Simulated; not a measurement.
**TiTe₂: single-point calculation**

The run: single-point calculation of TiTe₂ (P1, 3 atoms in the cell). Method and program: DFT PBEsol, scalar-relativistic, plane waves, PAW, no spin polarisation.

The structure derives from an entry of the Crystallography Open Database. It belongs to a series of runs on one base structure; here: atom 1 (Ti) moved by (-0.225, -0.450) A along [1 1 0] and z. Figures and captions count atoms from 1; the log counts them from 0 in places.

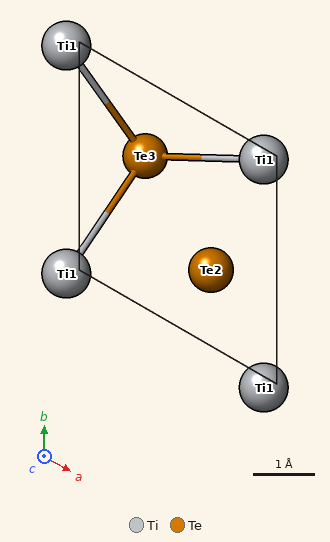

*The structure (ball-and-stick view of the cell of the calculation, along the c axis; atoms are numbered from 1 in the order of the input). An atom can appear more than once, as a periodic image.*

### The input
```yaml
crystal:
  lattice:
    - [3.7770008876, 0.0, 0.0]
    - [-1.8885004438, 3.2709787188, 0.0]
    - [0.0, 0.0, 6.498]
  atoms:
    - { symbol: Ti, position: [-0.0664428997, -0.0486395784, -0.0692520776] }
    - { symbol: Te, position: [0.6666666667, 0.3333333333, 0.2628] }
    - { symbol: Te, position: [0.3333333333, 0.6666666667, 0.7372] }
basis:
  ecutwfc: 420
kpoints:
  mp_grid: { grid: [12, 12, 8] }
hamiltonian:
  xc: pbesol
scf:
  occupations: { method: gaussian, width: 0.15 }
output:
  forces: true
  stress: true
  eigenvalues: true
  write_density: true
  write_potential: true
  elf: true
  volumetric_format: npy
```

Run as:
```bash
dft run input.yaml --threads 1 --pin off --max-ram 2560MiB --backend cpu --events-out ev --progress --plain --runs-dir out
```

### Log
```
Engine: dft, aarch64-unknown-linux-gnu
Pseudopotentials: kind: paw
Pseudopotential: Ti, paw, valence charge 12, recommended cutoff 420 eV (normal), Ti.paw
Pseudopotential: Te, paw, valence charge 16, recommended cutoff 420 eV (normal), Te.paw
Functional definition: PBEsol
  exchange = pbesol_x
  correlation = pbesol_c
Crystal: 3 atoms, lattice volume = 80.279 Å³
Basis set: ecut = 420 eV, 1581 PW (Γ), exchange–correlation on 54×54×90 points (8 copies of the dense FFT grid, shifted against one another)
Bands: 27, of which v1, the nominal top of the filled ones, is band 22 counted from 1 (21 counted from 0)
Symmetry: 1 space group operations
Space group: P1 (ITA 1), of the structure as read, at distance tolerance 4.3e-5 Å
k-points: 580 of 1152 (time reversal used)
Non-local potential: Ti, projectors of the file, l = 0: 3, l = 1: 2, l = 2: 3, l = 3: 1
Non-local potential: Te, projectors of the file, l = 0: 2, l = 1: 2, l = 2: 2, l = 3: 2
PAW form: soft (Blöchl's): semilocal exchange-correlation on the pseudo side does not see the compensation charge
PAW frozen core: Ti, regenerated for the run's functional, and the local potential with it (the file was generated under x = pbe(κ = 0.804, μ = 0.2195149727645171), c = pbe(β = 0.06672455060314922))
PAW frozen core: Te, regenerated for the run's functional, and the local potential with it (the file was generated under x = pbe(κ = 0.804, μ = 0.2195149727645171), c = pbe(β = 0.06672455060314922))
PAW one-centre angular grid: Ti, 590 points (default); XC on 64 Gauss nodes
PAW one-centre angular grid: Te, 590 points (default); XC on 64 Gauss nodes
Initial density: superposition of atomic densities (neutral atoms: chi_scale 0, normalization atom), corrected by the library's trained network
Initial wavefunctions: pseudopotential atomic-orbital guess
Functional: x = pbesol(κ = 0.804, μ = 0.12345679012345678), c = pbesol(β = 0.046)
SCF iter   1: F=—  HF=-16277.748574 eV  |F-HF|=—  |Δ(HF+E_count)|=         —  Δρ=4.96e-3  dr2=2.42e-2  ethr=1.77e-3  ⟨swp⟩=5.5  Hψ=68848  notcnv=0
preconditioner: auto → LDOS  [metal: Δε(μ)=0.018 eV  Ē_g=6.403 eV  σ=0.150 eV  W_gap=0.07  n_scr=22 (ndim 8)  ℏωp=16.6 eV  f_vac=0.010  D(μ)=1.56/eV (n_scr^D=2)  β→1.0]
SCF iter   2: F=—  HF=-16277.746971 eV  |F-HF|=—  |Δ(HF+E_count)|=   1.60e-3  Δρ=4.20e-3  dr2=2.31e-2  ethr=5.50e-5  ⟨swp⟩=2.9  Hψ=35790  notcnv=0  defer=12
preconditioner: auto → Kerker (q_TF=auto, 2.468 Å⁻¹)  [metal: Δε(μ)=0.008 eV  Ē_g=6.342 eV  σ=0.150 eV  W_gap=0.03  n_scr=22 (ndim 8)  ℏωp=16.6 eV  f_vac=0.009  D(μ)=1.71/eV (n_scr^D=10)  β→0.5]
SCF iter   3: F=—  HF=-16277.743344 eV  |F-HF|=—  |Δ(HF+E_count)|=   3.63e-3  Δρ=9.13e-4  dr2=5.29e-4  ethr=5.26e-5  ⟨swp⟩=2.0  Hψ=19640  notcnv=0  defer=12
SCF iter   4: F=—  HF=-16277.743384 eV  |F-HF|=—  |Δ(HF+E_count)|=   4.04e-5  Δρ=2.72e-4  dr2=1.37e-4  ethr=1.20e-6  ⟨swp⟩=2.5  Hψ=28192  notcnv=0  defer=12
SCF iter   5: F=—  HF=-16277.743381 eV  |F-HF|=—  |Δ(HF+E_count)|=   3.76e-6  Δρ=1.49e-4  dr2=2.53e-5  ethr=3.12e-7  ⟨swp⟩=2.0  Hψ=27180  notcnv=0  defer=12
SCF iter   6: F=—  HF=-16277.743357 eV  |F-HF|=—  |Δ(HF+E_count)|=   2.36e-5  Δρ=4.85e-5  dr2=4.82e-6  ethr=5.75e-8  ⟨swp⟩=2.0  Hψ=23990  notcnv=0  defer=12
SCF iter   7: F=—  HF=-16277.743356 eV  |F-HF|=—  |Δ(HF+E_count)|=   8.41e-7  Δρ=1.29e-5  dr2=2.42e-7  ethr=1.09e-8  ⟨swp⟩=2.0  Hψ=27837  notcnv=0  defer=12
SCF iter   8: F=-16277.743356 eV  HF=-16277.743356 eV  |F-HF|=9.81e-9  |Δ(HF+E_count)|=   1.31e-8  Δρ=3.75e-6  dr2=2.34e-8  ethr=2.27e-10  ⟨swp⟩=9.8  Hψ=104578  notcnv=0
SCF 1 converged in 8 iterations: F = -16277.743356 eV  dr2 = 2.34e-8
  greatest PAW one-centre occupation: 0.999 electrons in one spin orbital (limit 2), on the Ti atom at site 0 (counted from 0), in its partial waves of l = 0
```

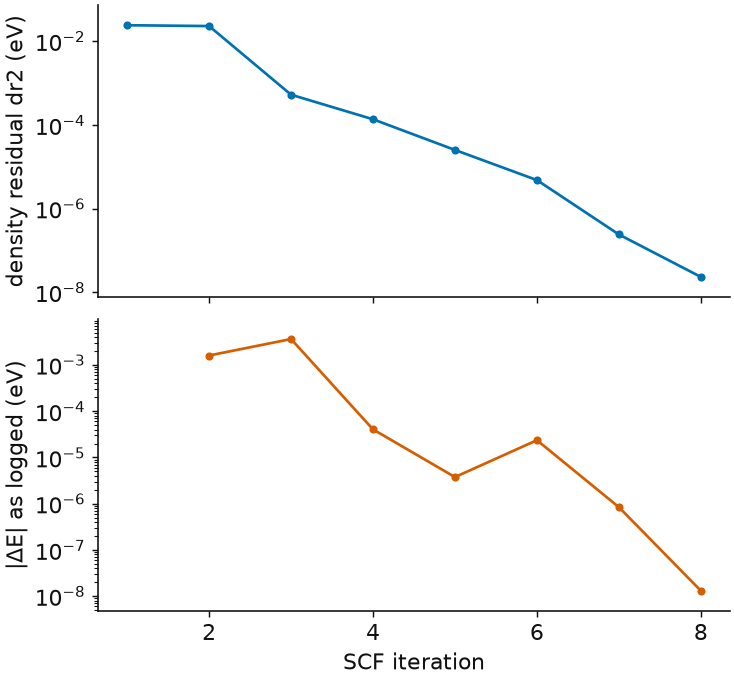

*Convergence of the self-consistent field: density residual dr2 and size of the energy change against the SCF iteration.*

The residual falls at every step.

```
SCF converged after 8 iterations
Free energy (F): -16277.743356 eV
Harris-Foulkes:  -16277.743356 eV  (|F-HF|=9.81e-9)
Internal energy: -16277.725016 eV  (E = F + TS)
E sigma→0 (E₀):  -16277.734186 eV
Entropy (-TS):   -0.018340 eV (-6.113 meV/atom)
Fermi energy:    10.309743 eV
--- Per-component energies (eV) ---
  E_band       = -673.760934
  E_kinetic    = 637.288397
  E_local      = -3530.007634  (includes V_loc(G=0)·N_el)
  E_nonlocal   = -604.624334
  E_hartree    = 2043.830431
  E_xc         = -344.647646
  E_vxc        = -331.446637  (∫ρ·V_xc dr)
  E_paw        = -10193.071665  (= ΣΔE_a)
  E_vpaw       = -932.633153  (= ΣTr[D̂ρ^β])
  E_aug_tail   = -0.000231  (compensation charges beyond the density's cutoff)
  E_ewald      = -4287.381351
  E_core_change = 0.889015  (= ΣΔE_core)
  E_smearing   = -0.018340  (= −TS)
  E_closure    = -0.000000  (closes the sum)
  Σ components = -16277.743356   (vs F -16277.743356, Δ=0.00e0)
--- Forces (eV/Å), atoms counted from 1 ---
  atom   1  Ti     2.16058523     1.56535577     5.28059729
  atom   2  Te     0.00055039    -0.00692040    -1.87954952
  atom   3  Te    -2.16113564    -1.55843662    -3.40114503
  max |Σ_I F_I| component: 9.73e-5 eV/Å
--- Stress (GPa, compression-positive) ---
        9.601973       4.124641       5.479466
        4.124641       1.485768       3.915509
        5.479466       3.915509       1.067405
  P = ⅓ Tr σ = 4.0517 GPa (40.517 kbar)
--- Band table (eV; the first three rows and the last of 580) ---
  k-point 0: bands = ["-46.8853", "-26.7226", "-26.6609", "-26.6301", "-26.6198", "-26.6194", "-26.2010", "-26.1970", "-26.1737", "-26.1605", "-26.1566", "-23.2988", "-23.2570", "-23.2083", "-2.4982", "-0.7303", "4.8559", "7.7835", "7.9470", "9.4878", "10.4120", "10.4254", "11.5933", "11.6592", "12.2189", "13.4732", "13.6494"]
  k-point 1: bands = ["-46.8853", "-26.7226", "-26.6609", "-26.6300", "-26.6198", "-26.6194", "-26.2010", "-26.1970", "-26.1737", "-26.1605", "-26.1566", "-23.2988", "-23.2570", "-23.2083", "-2.4682", "-0.7980", "5.0115", "7.7851", "7.9514", "9.3096", "10.4001", "10.4165", "11.5559", "11.6368", "12.0908", "13.5092", "13.6945"]
  k-point 2: bands = ["-46.8853", "-26.7226", "-26.6609", "-26.6300", "-26.6198", "-26.6194", "-26.2009", "-26.1970", "-26.1737", "-26.1605", "-26.1566", "-23.2989", "-23.2570", "-23.2083", "-2.3867", "-0.9660", "5.4405", "7.7823", "7.9600", "8.8113", "10.3719", "10.4002", "11.4661", "11.5856", "11.8920", "13.6059", "13.8073"]
  k-point 579: bands = ["-46.8825", "-26.7082", "-26.6556", "-26.6268", "-26.6177", "-26.6120", "-26.1998", "-26.1912", "-26.1747", "-26.1628", "-26.1516", "-23.3568", "-23.2866", "-23.1955", "-1.0643", "0.0548", "4.8231", "5.7824", "7.5923", "7.9782", "8.6679", "9.8108", "10.7309", "11.1804", "11.4961", "12.3846", "12.9156"]
```

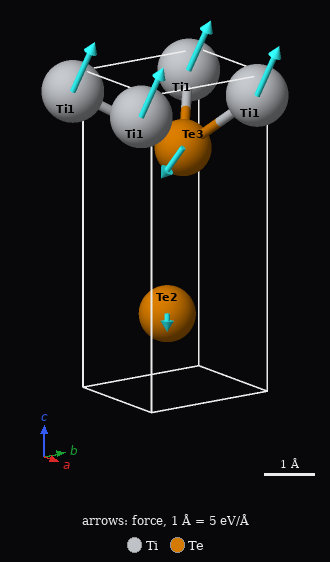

*Forces on the atoms as teal arrows (ball-and-stick view of the cell of the calculation, seen slightly off an axis; atoms are numbered from 1 in the order of the input).*

The largest act on Ti1 (5.92 eV/Å); Te3 (4.32 eV/Å); Te2 (1.88 eV/Å). The geometry is not a stationary point of this energy.

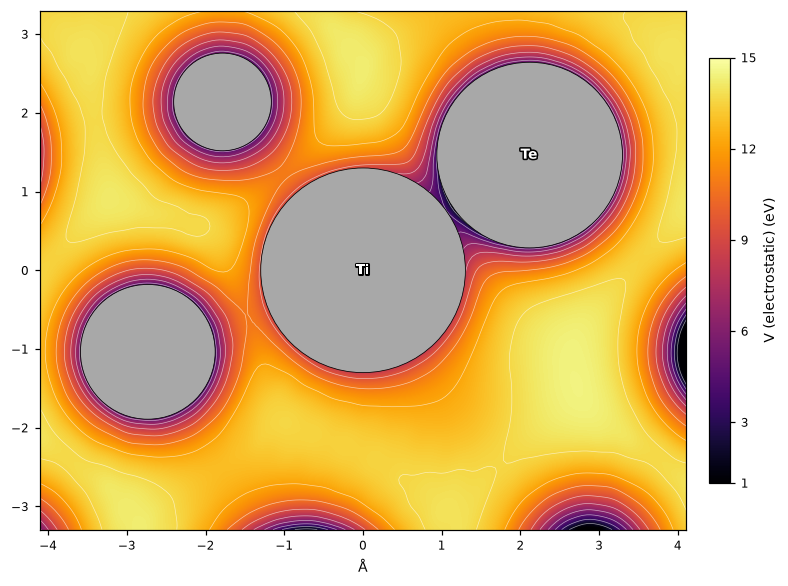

*Electrostatic potential energy of an electron on the (111) plane of the conventional cell. Grey discs, where drawn, cover atomic cores.*

Outside the cores the potential energy rises away from the atoms and is highest about 2.2 Å from the nearest atoms; outside the discs it spans about 13 eV, and its zero is arbitrary. Core electrons are frozen (PAW), so the fields are smoothed inside the atomic spheres.

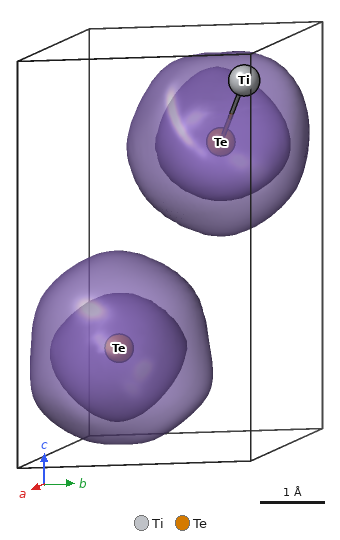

*Isosurface of the electron localisation function at 0.55 (purple), seen slightly off an axis. Core shells and regions of very low density are left out. Sticks mark near contacts. The outline is the cell set on symmetry axes.*

Profiles from the grid: Ti–Te (2.33 Å): the ELF is about 0.50 at the midpoint. Ti–Te (2.58 Å): the ELF is about 0.55 at the midpoint.

### Results in brief

```json
{"quantity": "outcome", "value": "converged"}
{"quantity": "space group (tolerance 0.01 Å)", "value": "P1 (1)"}
{"quantity": "electrons treated", "value": "44"}
{"quantity": "free energy", "value": "−16277.7434 eV"}
{"quantity": "Fermi energy", "value": "10.310 eV"}
{"quantity": "gap on the k-point mesh", "value": "none (metallic)"}
{"quantity": "pressure", "value": "4.05 GPa"}
{"quantity": "largest force (length of the vector)", "value": "5.916 eV/Å"}
{"quantity": "hardware", "value": "1 thread of Arm Neoverse V1, 24 GiB of memory available, shared host"}
{"quantity": "wall time", "value": "2.6 min"}
{"quantity": "peak memory", "value": "1.1 GiB"}
```
